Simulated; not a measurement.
System: Si, space group P6_3/mmc (No. 194).

The given structure:
```xyz
4
Lattice="3.8313 0.0000 0.0000 -1.9157 3.3180 0.0000 0.0000 0.0000 6.3326" Properties=species:S:1:pos:R:3 pbc="T T T"
Si    1.9157    1.1060    5.9336
Si    0.0000    2.2120    2.7673
Si    1.9157    1.1060    3.5653
Si    0.0000    2.2120    0.3990
```

Computed with an electronic-structure code: plane-wave DFT, no spin polarisation; elastic constants in Voigt order on the axes of the given cell. Level: PBE.

- k mesh: 6×6×3
- occupations: fixed
- potentials: built-in PAW
- wave cutoff: 420 eV
- density cutoff: 1680 eV
- program settings: xc grid level 2, xc grid task forces

What does the calculation give for the sound velocities against the direction of travel in the xy, xz and yz planes, from the elastic constants and the density?

Along x the longitudinal wave runs at 9.04 km/s and the transverse ones at 5.37 and 4.57 km/s; along y the longitudinal wave runs at 9.04 km/s and the transverse ones at 5.37 and 4.57 km/s; along z the longitudinal wave runs at 9.64 km/s and the transverse ones at 4.57 and 4.57 km/s; along x + y they run at 9.04, 5.37 and 4.57 km/s (density 2.32 g/cm³). Over all directions E runs from 133 to 204 GPa, a ratio of 1.53. E is 170 GPa along x, 170 GPa along y and 204 GPa along z, and 135 GPa along the body diagonal x + y + z. The Hill averages are K = 95 GPa and G = 62 GPa; K/G = 1.54.

Stiffness matrix C (GPa), Voigt order:
```tsv
	xx	yy	zz	yz	xz	xy
xx	189.5	55.8	38.0	0.0	0.0	0.0
yy	55.8	189.5	38.0	0.0	0.0	0.0
zz	38.0	38.0	215.4	0.0	0.0	0.0
yz	0.0	0.0	0.0	48.4	0.0	0.0
xz	0.0	0.0	0.0	0.0	48.4	0.0
xy	0.0	0.0	0.0	0.0	0.0	66.9
```

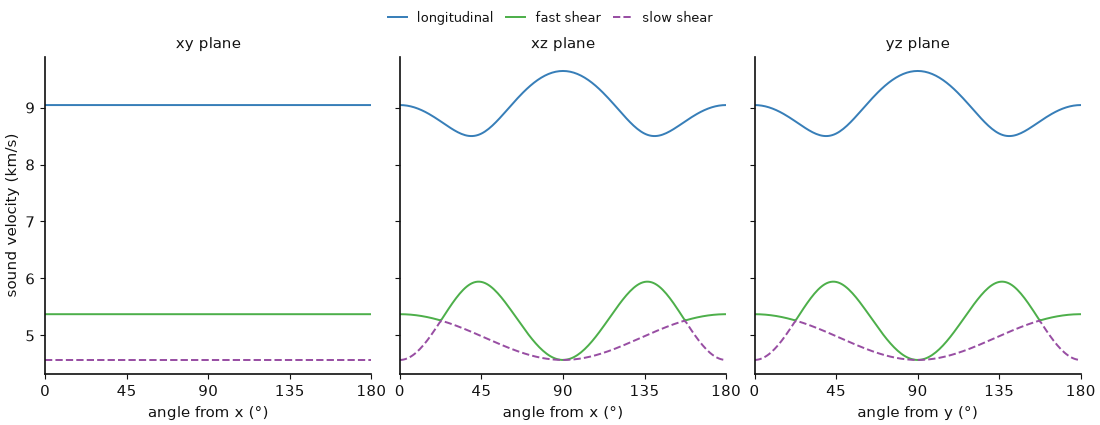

Timing: a run of the PBE elastic-constant calculation behind this (4 atoms in its input) took 23 s of wall time on one thread of Intel Xeon at 2.3 GHz, with a peak memory of 0.37 GiB. The command was `dft run input.yaml --threads 1 --pin off --max-ram 3584MiB --backend cpu --events-out ev --progress --plain --runs-dir out`. The host was shared with other jobs. The program was a development build.
